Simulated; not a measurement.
# Run report: NH3, single-point calculation

System: NH3.
Method: RKS wB97M-V/def2-TZVPPD.

The input adds 8 ghost centres (basis functions without nuclei or electrons, not drawn) at the places of a partner molecule, so the energy is that in the basis of the pair. The geometry: rigid move from PBE0-D4/def2-TZVP.

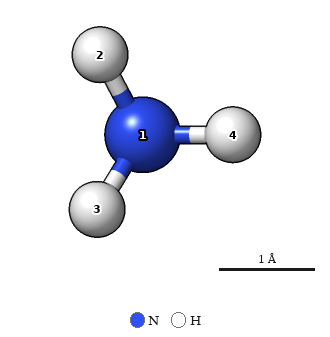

Fig. 1: The structure (ball-and-stick view, seen on its broad side; atoms are numbered from 1 in the order of the input). Bond lengths as drawn: H–N 1.01 Å.

The input:
```yaml
crystal:
  periodic: [false, false, false]
  atoms:
    - {symbol: N, position_ang: [0.092545, -0.299985, -2.624317]}
    - {symbol: H, position_ang: [1.012490, -0.552631, -2.285668]}
    - {symbol: H, position_ang: [-0.025981, 0.692300, -2.462643]}
    - {symbol: H, position_ang: [-0.585729, -0.784137, -2.049543]}
basis:
  gaussian:
    orbitals: "def2-TZVPPD.json"
    ghost_atoms:
      - {symbol: Si, position_ang: [0.783770, 0.918551, 1.853340]}
      - {symbol: Si, position_ang: [-1.005682, -0.495485, 2.372672]}
      - {symbol: H, position_ang: [1.310008, 1.531569, 3.102915]}
      - {symbol: H, position_ang: [1.883903, 0.158822, 1.201612]}
      - {symbol: H, position_ang: [0.345642, 2.009037, 0.941577]}
      - {symbol: H, position_ang: [-2.091118, 0.276422, 3.034614]}
      - {symbol: H, position_ang: [-0.554468, -1.573236, 3.292992]}
      - {symbol: H, position_ang: [-1.559337, -1.127000, 1.144240]}
hamiltonian: {xc: {name: wB97M-V}}
```

Command:
```bash
dft run in.yaml --threads 4 --pin off --events-out ev --progress --plain --max-ram 9574MiB
```

The program's output:
```
Functional definition: wB97M-V
  name "wB97M-V"
  cite "Mardirossian & Head-Gordon, J. Chem. Phys. 144, 214110 (2016) doi:10.1063/1.4952647"
  cite "Becke, J. Chem. Phys. 107, 8554 (1997) doi:10.1063/1.475007"
  cite "Vydrov & Van Voorhis, J. Chem. Phys. 133, 244103 (2010) doi:10.1063/1.3521275"
  # Of w^i u^j: cxij and so on, Table III.
  parameter omega = 0.3/bohr
  parameter cx = 0.15
  parameter cx01 = 1.007
  parameter cx10 = 0.259
  parameter css00 = 0.443
  parameter css04 = -1.437
  parameter css10 = -4.535
  parameter css20 = -3.390
  parameter css43 = 4.278
  parameter cos00 = 1.000
  parameter cos10 = 1.358
  parameter cos20 = 2.924
  parameter cos21 = -8.812
  parameter cos60 = -1.390
  parameter cos61 = 9.142
  parameter b = 6.0
  parameter c = 0.01
  gx(w, u) = 1 - cx + cx01*u + cx10*w
  gss(w, u) = css00 + css04*u^4 + css10*w + css20*w^2 + css43*w^4*u^3
  gos(w, u) = cos00 + cos10*w + (cos20 + cos21*u)*w^2 + (cos60 + cos61*u)*w^6
  exchange = spin_sum(e_x_unif_sr(omega)*gx(b97_w, b97_u_x)) + cx*exact_x_sr(omega) + exact_x_lr(omega)
  correlation = spin_sum(e_c_pw_mod_same_spin*gss(b97_w, b97_u_same))
      + integral(e_c_pw_mod_opposite_spin*gos(b97_w_opposite, b97_u_opposite)) + vv10(b, c)
1272 factors; their error is unknown
393 factors; integrals over basis functions are off by at most 3.8e-5 eV
mean field evaluation 1: about -1535.2473 eV, gradient 4.5e1 eV
mean field evaluation 2: about -1535.4974 eV, gradient 4.2e1 eV
mean field evaluation 4: about -1538.8918 eV, gradient 2.4e-1 eV
mean field evaluation 8: about -1538.8907 eV, gradient 2.6e-2 eV
mean field -1538.89066179 eV, -56.5531887233 hartree, gradient 2.4e-6 eV, S^2 0.000000; 0 other end points of the search recorded, 0 dependent functions left out
reference -1538.89070764 eV, -56.5531904082 hartree; 5, 5 occupied and 281, 281 virtual orbitals, 1272 factors
Total energy: -1538.89070764 eV, -56.5531904082 hartree
```

Results in brief:

| quantity | value |
| --- | --- |
| outcome | converged |
| total energy | −1538.8907 eV |
| SCF solution under orbital rotations | stable |
| hardware | 4 threads of Arm Neoverse V1, 23 GiB of memory available, shared host |
| wall time | 6 s (CPU time 21 s) |
| peak memory | 0.67 GiB |
